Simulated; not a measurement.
# B₂H₄OS: a spread of methods and bases

Aim: run B₂H₄OS under a spread of inputs, and see what each costs and gives.

Program: an electronic-structure code, Gaussian basis. Level of theory: the settings change from run to run. These are calculated values, not measurements.

**1. The molecule**

An earlier PBE0-D4 in a triple-zeta def2 set relaxation fixed the geometry.

8 atoms, charge 0, spin multiplicity 1.

Atoms are counted from 1 here; the program's logs count them from 0.

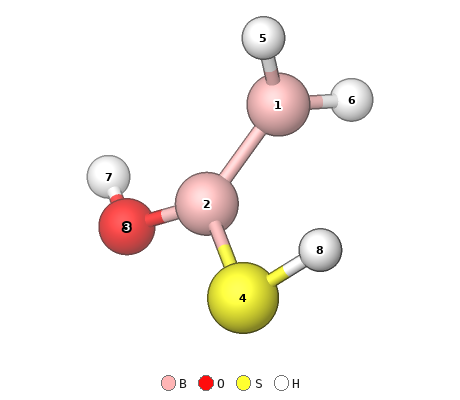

The geometry (boron pink, oxygen red, sulfur yellow, hydrogen white); atoms are numbered from 1 in the order of the file.

**2. wB97X-V/cc-pVTZ-DK**

This run has the search for lower states set to light.

The input, in.yaml:

```yaml
crystal:
  periodic: [false, false, false]
  atoms:
    - {symbol: B, position_ang: [0.152227, 1.097220, 0.044777]}
    - {symbol: B, position_ang: [0.152805, -0.575111, 0.058374]}
    - {symbol: O, position_ang: [1.086670, -1.474026, 0.467137]}
    - {symbol: S, position_ang: [-1.381985, -1.317300, -0.594777]}
    - {symbol: H, position_ang: [0.503998, 1.717867, -0.918365]}
    - {symbol: H, position_ang: [-0.296878, 1.732675, 0.956486]}
    - {symbol: H, position_ang: [1.888215, -1.073897, 0.808709]}
    - {symbol: H, position_ang: [-2.012954, -0.164429, -0.878241]}
basis:
  gaussian: {orbitals: cc-pVTZ-DK}
hamiltonian: {xc: {name: wB97X-V}}
scf: {lower_state_search: light}
output: {forces: true}
```

Run with:

```bash
$ dft run in.yaml --threads 2 --pin off --events-out ev --progress --plain --max-ram 4352MiB
```

Standard output:

```text
Functional definition: wB97X-V
  name "wB97X-V"
  cite "Mardirossian & Head-Gordon, Phys. Chem. Chem. Phys. 16, 9904 (2014) doi:10.1039/C3CP54374A"
  cite "Becke, J. Chem. Phys. 107, 8554 (1997) doi:10.1063/1.475007"
  cite "Vydrov & Van Voorhis, J. Chem. Phys. 133, 244103 (2010) doi:10.1063/1.3521275"
  parameter omega = 0.3/bohr
  parameter cx = 0.167
  parameter cx1 = 0.603
  parameter cx2 = 1.194
  parameter css0 = 0.556
  parameter css1 = -0.257
  parameter cos0 = 1.219
  parameter cos1 = -1.850
  parameter b = 6.0
  parameter c = 0.01
  exchange = spin_sum(e_x_unif_sr(omega)*poly(b97_u_x, 1 - cx, cx1, cx2)) + cx*exact_x_sr(omega) + exact_x_lr(omega)
  correlation = spin_sum(e_c_pw_same_spin*poly(b97_u_same, css0, css1))
      + integral(e_c_pw_opposite_spin*poly(b97_u_opposite, cos0, cos1)) + vv10(b, c)
1119 factors; their error is unknown
233 factors; integrals over basis functions are off by at most 1.2e-5 eV
mean field evaluation 1: about -14328.5000 eV, gradient 4.2e1 eV
mean field evaluation 2: about -14328.3744 eV, gradient 4.7e1 eV
mean field evaluation 4: about -14331.7297 eV, gradient 1.1e0 eV
mean field evaluation 8: about -14331.7275 eV, gradient 3.2e-1 eV
mean field evaluation 16: about -14331.7277 eV, gradient 3.2e-5 eV
mean field -14331.72767224 eV, -526.6812775607 hartree, gradient 3.2e-5 eV, S^2 0.000000; 0 other end points of the search recorded, 0 dependent functions left out
the calculation of the forces begins
reference -14331.72767032 eV, -526.6812774902 hartree; 19, 19 occupied and 161, 161 virtual orbitals, 1119 factors
Total energy: -14331.72767032 eV, -526.6812774902 hartree
Relativity: scalar
Atom 0 at     0.152227     1.097220     0.044777 Å, force     0.038453     0.226655     0.015943 eV/Å
Atom 1 at     0.152805    -0.575111     0.058374 Å, force    -0.102434     0.001156    -0.044909 eV/Å
Atom 2 at     1.086670    -1.474026     0.467137 Å, force     0.153213    -0.125194     0.067424 eV/Å
Atom 3 at    -1.381985    -1.317300    -0.594777 Å, force    -0.109961    -0.049556    -0.047253 eV/Å
Atom 4 at     0.503998     1.717867    -0.918365 Å, force    -0.000326    -0.009770     0.006992 eV/Å
Atom 5 at    -0.296878     1.732675     0.956486 Å, force     0.005127    -0.010237    -0.005836 eV/Å
Atom 6 at     1.888215    -1.073897     0.808709 Å, force     0.016742    -0.005428     0.007218 eV/Å
Atom 7 at    -2.012954    -0.164429    -0.878241 Å, force    -0.000814    -0.027626     0.000421 eV/Å
Dipole moment:     0.289343     0.323565     0.121363 e Å
```

Wall time 8.5 s (2 threads of Arm Neoverse V2, shared host); peak memory 0.48 GiB.

Largest force 0.230 eV/Å, dipole 2.16 D.

**3. wB97M-V/aug-cc-pVTZ**

Set apart from the defaults: atoms shaken by 0.08 Å, a grid of angular degree 11.

The input, in.yaml:

```yaml
crystal:
  periodic: [false, false, false]
  atoms:
    - {symbol: B, position_ang: [0.197928, 1.022064, 0.111617]}
    - {symbol: B, position_ang: [0.182216, -0.522178, 0.009104]}
    - {symbol: O, position_ang: [1.115872, -1.577736, 0.551872]}
    - {symbol: S, position_ang: [-1.361773, -1.137681, -0.627771]}
    - {symbol: H, position_ang: [0.507748, 1.738147, -0.884715]}
    - {symbol: H, position_ang: [-0.155673, 1.838187, 0.971158]}
    - {symbol: H, position_ang: [1.835032, -1.213745, 0.866264]}
    - {symbol: H, position_ang: [-2.015279, -0.326110, -0.838693]}
basis:
  gaussian: {orbitals: aug-cc-pVTZ, final_grid: {core_spheres: 5, valence_spheres: 4, degree: 11}}
hamiltonian: {xc: {name: wB97M-V}}
```

Same command.

Standard output:

```text
Functional definition: wB97M-V
  name "wB97M-V"
  cite "Mardirossian & Head-Gordon, J. Chem. Phys. 144, 214110 (2016) doi:10.1063/1.4952647"
  cite "Becke, J. Chem. Phys. 107, 8554 (1997) doi:10.1063/1.475007"
  cite "Vydrov & Van Voorhis, J. Chem. Phys. 133, 244103 (2010) doi:10.1063/1.3521275"
  # Of w^i u^j: cxij and so on, Table III.
  parameter omega = 0.3/bohr
  parameter cx = 0.15
  parameter cx01 = 1.007
  parameter cx10 = 0.259
  parameter css00 = 0.443
  parameter css04 = -1.437
  parameter css10 = -4.535
  parameter css20 = -3.390
  parameter css43 = 4.278
  parameter cos00 = 1.000
  parameter cos10 = 1.358
  parameter cos20 = 2.924
  parameter cos21 = -8.812
  parameter cos60 = -1.390
  parameter cos61 = 9.142
  parameter b = 6.0
  parameter c = 0.01
  gx(w, u) = 1 - cx + cx01*u + cx10*w
  gss(w, u) = css00 + css04*u^4 + css10*w + css20*w^2 + css43*w^4*u^3
  gos(w, u) = cos00 + cos10*w + (cos20 + cos21*u)*w^2 + (cos60 + cos61*u)*w^6
  exchange = spin_sum(e_x_unif_sr(omega)*gx(b97_w, b97_u_x)) + cx*exact_x_sr(omega) + exact_x_lr(omega)
  correlation = spin_sum(e_c_pw_mod_same_spin*gss(b97_w, b97_u_same))
      + integral(e_c_pw_mod_opposite_spin*gos(b97_w_opposite, b97_u_opposite)) + vv10(b, c)
1282 factors; their error is unknown
474 factors; integrals over basis functions are off by at most 2.3e-5 eV
mean field evaluation 1: about -14293.9978 eV, gradient 4.7e1 eV
mean field evaluation 2: about -14293.4244 eV, gradient 5.4e1 eV
mean field evaluation 4: about -14298.0604 eV, gradient 1.5e0 eV
mean field evaluation 8: about -14298.0790 eV, gradient 6.8e-2 eV
mean field evaluation 16: about -14298.0792 eV, gradient 8.8e-5 eV
mean field -14298.07915699 eV, -525.4447174333 hartree, gradient 3.1e-5 eV, S^2 0.000000; 0 other end points of the search recorded, 0 dependent functions left out
reference -14298.07924103 eV, -525.4447205215 hartree; 19, 19 occupied and 261, 261 virtual orbitals, 1282 factors
Total energy: -14298.07924103 eV, -525.4447205215 hartree
```

It took 9.5 s on 2 threads of Arm Neoverse V2, shared host; peak memory 0.74 GiB.

**4. BLYP/cc-pVTZ-DK**

Options: charge +1, multiplicity 2, atoms shaken by 0.15 Å.

The input, in.yaml:

```yaml
crystal:
  periodic: [false, false, false]
  atoms:
    - {symbol: B, position_ang: [-0.165565, 0.846339, -0.156238]}
    - {symbol: B, position_ang: [-0.082986, -0.360197, -0.045204]}
    - {symbol: O, position_ang: [1.023908, -1.718548, 0.358948]}
    - {symbol: S, position_ang: [-1.194016, -1.310467, -0.799713]}
    - {symbol: H, position_ang: [0.592678, 1.663495, -1.053088]}
    - {symbol: H, position_ang: [-0.148126, 1.682826, 0.973086]}
    - {symbol: H, position_ang: [1.962928, -1.116999, 0.765417]}
    - {symbol: H, position_ang: [-2.165159, -0.170284, -0.696690]}
basis:
  gaussian: {orbitals: cc-pVTZ-DK}
total_charge: 1
magnetization: {spin_polarized: true, initial_magnetization: 1}
hamiltonian: {xc: {name: BLYP}}
output: {forces: true}
```

Launched as before.

Standard output:

```text
Functional definition: BLYP
  name "BLYP"
  cite "Becke, Phys. Rev. A 38, 3098 (1988) doi:10.1103/PhysRevA.38.3098"
  cite "Lee, Yang & Parr, Phys. Rev. B 37, 785 (1988) doi:10.1103/PhysRevB.37.785"
  parameter beta = 0.0042
  parameter a = 0.04918
  parameter b = 0.132
  parameter c = 0.2533
  parameter d = 0.349
  exchange = b88_x(beta = beta)
  correlation = lyp_c(a = a, b = b, c = c, d = d)
1103 factors; their error is unknown
mean field evaluation 1: about -14282.7980 eV, gradient 8.5e1 eV
mean field evaluation 2: about -13984.8462 eV, gradient 2.0e2 eV
mean field evaluation 4: about -14206.8526 eV, gradient 1.3e2 eV
mean field evaluation 8: about -14314.7585 eV, gradient 1.5e1 eV
mean field evaluation 16: about -14315.9756 eV, gradient 5.5e-3 eV
mean field evaluation 32: about -14315.5756 eV, gradient 1.3e-3 eV
mean field -14315.93781323 eV, -526.1010109452 hartree, gradient 1.9e-5 eV, S^2 0.756461; 3 other end points of the search recorded, 0 dependent functions left out
the calculation of the forces begins
reference -14315.93815368 eV, -526.1010234562 hartree; 19, 18 occupied and 161, 162 virtual orbitals, 1103 factors
Total energy: -14315.93815368 eV, -526.1010234562 hartree
Relativity: scalar
Atom 0 at    -0.165565     0.846339    -0.156238 Å, force     2.538361    26.158085    -0.646697 eV/Å
Atom 1 at    -0.082986    -0.360197    -0.045204 Å, force     6.133931   -23.980759     3.913650 eV/Å
Atom 2 at     1.023908    -1.718548     0.358948 Å, force     2.056972     5.642067     0.989319 eV/Å
Atom 3 at    -1.194016    -1.310467    -0.799713 Å, force    -5.156588    -0.679218    -1.622481 eV/Å
Atom 4 at     0.592678     1.663495    -1.053088 Å, force    -1.965709    -1.494230     1.524654 eV/Å
Atom 5 at    -0.148126     1.682826     0.973086 Å, force    -0.769943    -1.167872    -2.066412 eV/Å
Atom 6 at     1.962928    -1.116999     0.765417 Å, force    -3.425938    -2.642389    -1.452315 eV/Å
Atom 7 at    -2.165159    -0.170284    -0.696690 Å, force     0.588914    -1.835685    -0.639717 eV/Å
Dipole moment:    -0.060709     0.588146     0.048319 e Å
```

Run time: 11 s. Hardware: 2 threads of Arm Neoverse V2, shared host; peak memory 0.42 GiB.

Largest force 26.289 eV/Å, ⟨S²⟩ 0.756.

**5. B97/STO-3G**

Set apart from the defaults: a point charge of -1.00 e beside it.

The input, in.yaml:

```yaml
crystal:
  periodic: [false, false, false]
  atoms:
    - {symbol: B, position_ang: [0.152227, 1.097220, 0.044777]}
    - {symbol: B, position_ang: [0.152805, -0.575111, 0.058374]}
    - {symbol: O, position_ang: [1.086670, -1.474026, 0.467137]}
    - {symbol: S, position_ang: [-1.381985, -1.317300, -0.594777]}
    - {symbol: H, position_ang: [0.503998, 1.717867, -0.918365]}
    - {symbol: H, position_ang: [-0.296878, 1.732675, 0.956486]}
    - {symbol: H, position_ang: [1.888215, -1.073897, 0.808709]}
    - {symbol: H, position_ang: [-2.012954, -0.164429, -0.878241]}
basis:
  gaussian: {orbitals: STO-3G, point_charges: [{charge: -1.00, position_ang: [4.469, 0.072, 0.972]}]}
hamiltonian: {xc: {name: B97}}
output: {forces: true}
```

The command is unchanged.

Standard output:

```text
Functional definition: B97
  name "B97"
  cite "Becke, J. Chem. Phys. 107, 8554 (1997) doi:10.1063/1.475007"
  parameter cx = 0.1943
  parameter cx0 = 0.8094
  parameter cx1 = 0.5073
  parameter cx2 = 0.7481
  parameter css0 = 0.1737
  parameter css1 = 2.3487
  parameter css2 = -2.4868
  parameter cos0 = 0.9454
  parameter cos1 = 0.7471
  parameter cos2 = -4.5961
  exchange = spin_sum(e_x_unif_s*poly(b97_u_x, cx0, cx1, cx2)) + cx*exact_x
  correlation = spin_sum(e_c_pw_same_spin*poly(b97_u_same, css0, css1, css2))
      + integral(e_c_pw_opposite_spin*poly(b97_u_opposite, cos0, cos1, cos2))
354 factors; integrals over basis functions are off by at most 1.5e-4 eV
mean field evaluation 1: about -14133.5578 eV, gradient 1.4e1 eV
mean field evaluation 2: about -14133.1768 eV, gradient 2.0e1 eV
mean field evaluation 4: about -14134.2259 eV, gradient 9.1e-1 eV
mean field evaluation 8: about -14134.1814 eV, gradient 9.6e-3 eV
mean field -14134.18144780 eV, -519.4215877143 hartree, gradient 2.1e-5 eV, S^2 0.000000; 0 other end points of the search recorded, 0 dependent functions left out
the calculation of the forces begins
reference -14134.18146130 eV, -519.4215882106 hartree; 19, 19 occupied and 9, 9 virtual orbitals, 354 factors
Total energy: -14134.18146130 eV, -519.4215882106 hartree
Atom 0 at     0.152227     1.097220     0.044777 Å, force     0.245345     0.249480     0.079234 eV/Å
Atom 1 at     0.152805    -0.575111     0.058374 Å, force     0.061544     0.332610    -0.021368 eV/Å
Atom 2 at     1.086670    -1.474026     0.467137 Å, force    -2.909100    -1.530629    -1.132699 eV/Å
Atom 3 at    -1.381985    -1.317300    -0.594777 Å, force     0.236826    -0.697047     0.114119 eV/Å
Atom 4 at     0.503998     1.717867    -0.918365 Å, force    -0.275820    -0.253862     0.486684 eV/Å
Atom 5 at    -0.296878     1.732675     0.956486 Å, force     0.177858    -0.245908    -0.500035 eV/Å
Atom 6 at     1.888215    -1.073897     0.808709 Å, force     2.973395     1.688365     1.044974 eV/Å
Atom 7 at    -2.012954    -0.164429    -0.878241 Å, force    -0.161656     0.572592    -0.073426 eV/Å
Dipole moment:     0.434842     0.146642     0.172850 e Å
```

Run time: 1.2 s. Hardware: 2 threads of Arm Neoverse V2, shared host.

Largest force 3.575 eV/Å, dipole 2.36 D.

**6. wB97M-V/def2-SVPD**

This run has unrestricted orbitals, a grid of angular degree 23, relativity set to scalar.

in.yaml: that of step 5 with these lines changed.

```diff
@@ -12,4 +12,5 @@
 basis:
-  gaussian: {orbitals: STO-3G, point_charges: [{charge: -1.00, position_ang: [4.469, 0.072, 0.972]}]}
-hamiltonian: {xc: {name: B97}}
+  gaussian: {orbitals: def2-SVPD, final_grid: {core_spheres: 8, valence_spheres: 7, degree: 23}}
+magnetization: {spin_polarized: true, initial_magnetization: 0}
+hamiltonian: {xc: {name: wB97M-V}, pseudopotentials: {relativity: scalar}}
 output: {forces: true}
```

The command is unchanged.

Standard output:

```text
Functional definition: wB97M-V
  name "wB97M-V"
  cite "Mardirossian & Head-Gordon, J. Chem. Phys. 144, 214110 (2016) doi:10.1063/1.4952647"
  cite "Becke, J. Chem. Phys. 107, 8554 (1997) doi:10.1063/1.475007"
  cite "Vydrov & Van Voorhis, J. Chem. Phys. 133, 244103 (2010) doi:10.1063/1.3521275"
  # Of w^i u^j: cxij and so on, Table III.
  parameter omega = 0.3/bohr
  parameter cx = 0.15
  parameter cx01 = 1.007
  parameter cx10 = 0.259
  parameter css00 = 0.443
  parameter css04 = -1.437
  parameter css10 = -4.535
  parameter css20 = -3.390
  parameter css43 = 4.278
  parameter cos00 = 1.000
  parameter cos10 = 1.358
  parameter cos20 = 2.924
  parameter cos21 = -8.812
  parameter cos60 = -1.390
  parameter cos61 = 9.142
  parameter b = 6.0
  parameter c = 0.01
  gx(w, u) = 1 - cx + cx01*u + cx10*w
  gss(w, u) = css00 + css04*u^4 + css10*w + css20*w^2 + css43*w^4*u^3
  gos(w, u) = cos00 + cos10*w + (cos20 + cos21*u)*w^2 + (cos60 + cos61*u)*w^6
  exchange = spin_sum(e_x_unif_sr(omega)*gx(b97_w, b97_u_x)) + cx*exact_x_sr(omega) + exact_x_lr(omega)
  correlation = spin_sum(e_c_pw_mod_same_spin*gss(b97_w, b97_u_same))
      + integral(e_c_pw_mod_opposite_spin*gos(b97_w_opposite, b97_u_opposite)) + vv10(b, c)
1029 factors; their error is unknown
416 factors; integrals over basis functions are off by at most 1.9e-5 eV
mean field evaluation 1: about -14318.0053 eV, gradient 2.9e1 eV
mean field evaluation 2: about -14317.5922 eV, gradient 3.3e1 eV
mean field evaluation 4: about -14321.2816 eV, gradient 6.9e-1 eV
mean field evaluation 8: about -14321.3275 eV, gradient 8.5e-2 eV
mean field evaluation 16: about -14321.3276 eV, gradient 5.9e-5 eV
mean field -14321.32759449 eV, -526.2990817532 hartree, gradient 5.9e-5 eV, S^2 0.000000; 0 other end points of the search recorded, 0 dependent functions left out
the calculation of the forces begins
reference -14321.32765213 eV, -526.2990838713 hartree; 19, 19 occupied and 103, 103 virtual orbitals, 1029 factors
Total energy: -14321.32765213 eV, -526.2990838713 hartree
Relativity: scalar
Atom 0 at     0.152227     1.097220     0.044777 Å, force     0.044761     0.174517     0.019212 eV/Å
Atom 1 at     0.152805    -0.575111     0.058374 Å, force    -0.042599    -0.046433    -0.018911 eV/Å
Atom 2 at     1.086670    -1.474026     0.467137 Å, force     0.020140    -0.069304     0.009770 eV/Å
Atom 3 at    -1.381985    -1.317300    -0.594777 Å, force    -0.069690    -0.230227    -0.028020 eV/Å
Atom 4 at     0.503998     1.717867    -0.918365 Å, force     0.033329     0.023496    -0.077865 eV/Å
Atom 5 at    -0.296878     1.732675     0.956486 Å, force    -0.032692     0.024323     0.076608 eV/Å
Atom 6 at     1.888215    -1.073897     0.808709 Å, force     0.127641    -0.001412     0.054866 eV/Å
Atom 7 at    -2.012954    -0.164429    -0.878241 Å, force    -0.080890     0.125039    -0.035658 eV/Å
Dipole moment:     0.280897     0.327162     0.117702 e Å
```

It took 6 s on 2 threads of Arm Neoverse V2, shared host; peak memory 0.34 GiB.

Largest force 0.242 eV/Å, dipole 2.15 D, ⟨S²⟩ 0.000.

**7. wB97M-V/aug-cc-pVDZ**

in.yaml: that of step 6 with these lines changed.

```diff
@@ -12,5 +12,4 @@
 basis:
-  gaussian: {orbitals: def2-SVPD, final_grid: {core_spheres: 8, valence_spheres: 7, degree: 23}}
-magnetization: {spin_polarized: true, initial_magnetization: 0}
-hamiltonian: {xc: {name: wB97M-V}, pseudopotentials: {relativity: scalar}}
+  gaussian: {orbitals: aug-cc-pVDZ}
+hamiltonian: {xc: {name: wB97M-V}}
 output: {forces: true}
```

The command is unchanged.

Standard output:

```text
Functional definition: wB97M-V
  name "wB97M-V"
  cite "Mardirossian & Head-Gordon, J. Chem. Phys. 144, 214110 (2016) doi:10.1063/1.4952647"
  cite "Becke, J. Chem. Phys. 107, 8554 (1997) doi:10.1063/1.475007"
  cite "Vydrov & Van Voorhis, J. Chem. Phys. 133, 244103 (2010) doi:10.1063/1.3521275"
  # Of w^i u^j: cxij and so on, Table III.
  parameter omega = 0.3/bohr
  parameter cx = 0.15
  parameter cx01 = 1.007
  parameter cx10 = 0.259
  parameter css00 = 0.443
  parameter css04 = -1.437
  parameter css10 = -4.535
  parameter css20 = -3.390
  parameter css43 = 4.278
  parameter cos00 = 1.000
  parameter cos10 = 1.358
  parameter cos20 = 2.924
  parameter cos21 = -8.812
  parameter cos60 = -1.390
  parameter cos61 = 9.142
  parameter b = 6.0
  parameter c = 0.01
  gx(w, u) = 1 - cx + cx01*u + cx10*w
  gss(w, u) = css00 + css04*u^4 + css10*w + css20*w^2 + css43*w^4*u^3
  gos(w, u) = cos00 + cos10*w + (cos20 + cos21*u)*w^2 + (cos60 + cos61*u)*w^6
  exchange = spin_sum(e_x_unif_sr(omega)*gx(b97_w, b97_u_x)) + cx*exact_x_sr(omega) + exact_x_lr(omega)
  correlation = spin_sum(e_c_pw_mod_same_spin*gss(b97_w, b97_u_same))
      + integral(e_c_pw_mod_opposite_spin*gos(b97_w_opposite, b97_u_opposite)) + vv10(b, c)
1164 factors; their error is unknown
526 factors; integrals over basis functions are off by at most 1.3e-5 eV
mean field evaluation 1: about -14295.7227 eV, gradient 4.3e1 eV
mean field evaluation 2: about -14295.5614 eV, gradient 4.9e1 eV
mean field evaluation 4: about -14299.5457 eV, gradient 1.2e0 eV
mean field evaluation 8: about -14299.5854 eV, gradient 4.1e-2 eV
mean field -14299.58542401 eV, -525.5000717252 hartree, gradient 8.7e-5 eV, S^2 0.000000; 0 other end points of the search recorded, 0 dependent functions left out
the calculation of the forces begins
reference -14299.58550766 eV, -525.5000747993 hartree; 19, 19 occupied and 113, 113 virtual orbitals, 1164 factors
Total energy: -14299.58550766 eV, -525.5000747993 hartree
Atom 0 at     0.152227     1.097220     0.044777 Å, force     0.055249     0.101215     0.024185 eV/Å
Atom 1 at     0.152805    -0.575111     0.058374 Å, force    -0.114012     0.313290    -0.052523 eV/Å
Atom 2 at     1.086670    -1.474026     0.467137 Å, force     0.157376    -0.360626     0.071106 eV/Å
Atom 3 at    -1.381985    -1.317300    -0.594777 Å, force    -0.089693    -0.381415    -0.035115 eV/Å
Atom 4 at     0.503998     1.717867    -0.918365 Å, force     0.019216     0.018567    -0.064164 eV/Å
Atom 5 at    -0.296878     1.732675     0.956486 Å, force    -0.032527     0.019148     0.057088 eV/Å
Atom 6 at     1.888215    -1.073897     0.808709 Å, force     0.124445     0.065711     0.052977 eV/Å
Atom 7 at    -2.012954    -0.164429    -0.878241 Å, force    -0.120054     0.224110    -0.053553 eV/Å
Dipole moment:     0.280593     0.320436     0.117622 e Å
```

Run time: 11 s. Hardware: 2 threads of Arm Neoverse V2, shared host; peak memory 0.41 GiB.

Largest force 0.400 eV/Å, dipole 2.12 D.

[end of part 1 of 2]
